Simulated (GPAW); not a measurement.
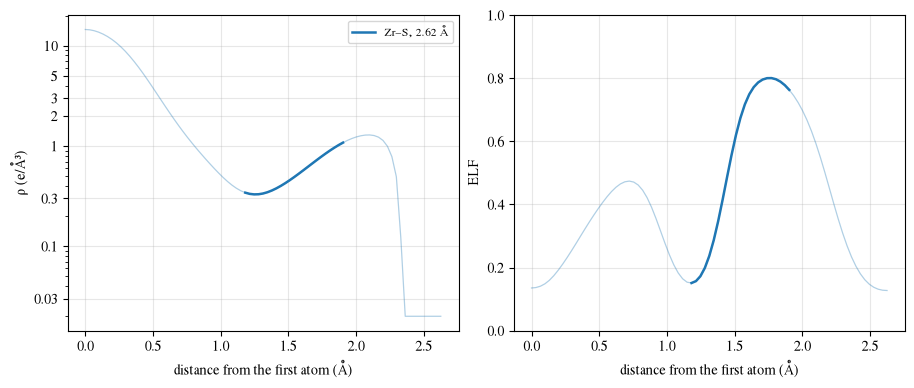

The picture shows: ZrS. Valence pseudo-density and ELF along straight lines between neighbouring atoms. Thin, pale parts lie inside the atomic spheres.

Space group Fm-3m; computed pressure about −2 GPa in this cell.

All numbers below come from Kohn-Sham DFT of a periodic cell, PBE, GPAW PAW data sets (gpaw-data 1.2.1) in GPAW.

Core electrons are frozen (PAW), and the valence fields are smoothed inside the atomic spheres.

```yaml
crystal:
  lattice:
    - [5.25000, 0.00000, 0.00000]
    - [0.00000, 5.25000, 0.00000]
    - [0.00000, 0.00000, 5.25000]
  atoms:
    - { symbol: Zr, position: [0.00000, 0.00000, 0.00000] }
    - { symbol: Zr, position: [0.50000, 0.50000, 0.00000] }
    - { symbol: Zr, position: [0.50000, 0.00000, 0.50000] }
    - { symbol: Zr, position: [0.00000, 0.50000, 0.50000] }
    - { symbol: S, position: [0.50000, 0.00000, 0.00000] }
    - { symbol: S, position: [0.00000, 0.50000, 0.00000] }
    - { symbol: S, position: [0.00000, 0.00000, 0.50000] }
    - { symbol: S, position: [0.50000, 0.50000, 0.50000] }
```

Question: What can be read from the curves?

Answer: Zr–S (2.62 Å): ρ is about 0.34 e/Å³ halfway; the ELF peaks at about 0.80 in the valence shell of S, 0.9 Å from its nucleus, and is about 0.25 at the midpoint: no localised pair shows between them.

The PBE band structure behind this (2 atoms in its input) took 38 s on one thread of Arm Neoverse V2. The host was shared with other jobs.
